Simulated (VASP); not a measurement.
# Where the states of Ir lie

Iridium (Ir) (space group Fm3̄m, No. 225), a = 3.834 Å. Calculated in VASP with the PBEsol functional (15 × 15 × 15 k-points). The cell was relaxed with PBEsol. Zero is the Fermi level.

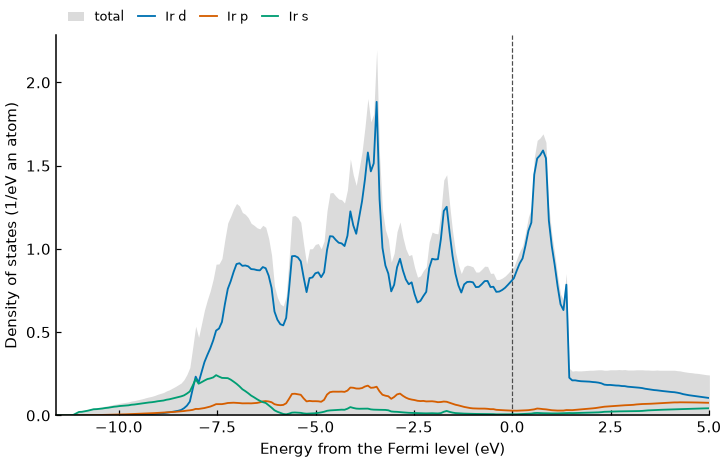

The density of states at the Fermi level is 0.88 per eV and atom; within 0.3 eV of it the states are almost all Ir d. Free of electron–phonon enhancement, the electronic heat capacity that goes with it has γ = 2.1 mJ/(mol K²). From about −11.1 eV up to zero the filled states follow one another without a break and hold 9 electrons an atom; taken together they are mostly Ir d (about 80 %). Shares are parts of the total, and like the curves by orbital they count only what lies inside spheres round the atoms. No spin–orbit coupling is included, which for Ir changes the states noticeably.

Measured cost: 5 s on 2 MPI ranks of Intel Xeon 6975P-C (Granite Rapids), shared host (VASP, SCF and DOS, PBEsol, Ir, 1 atom, k-mesh 15×15×15, cutoff 400 eV).
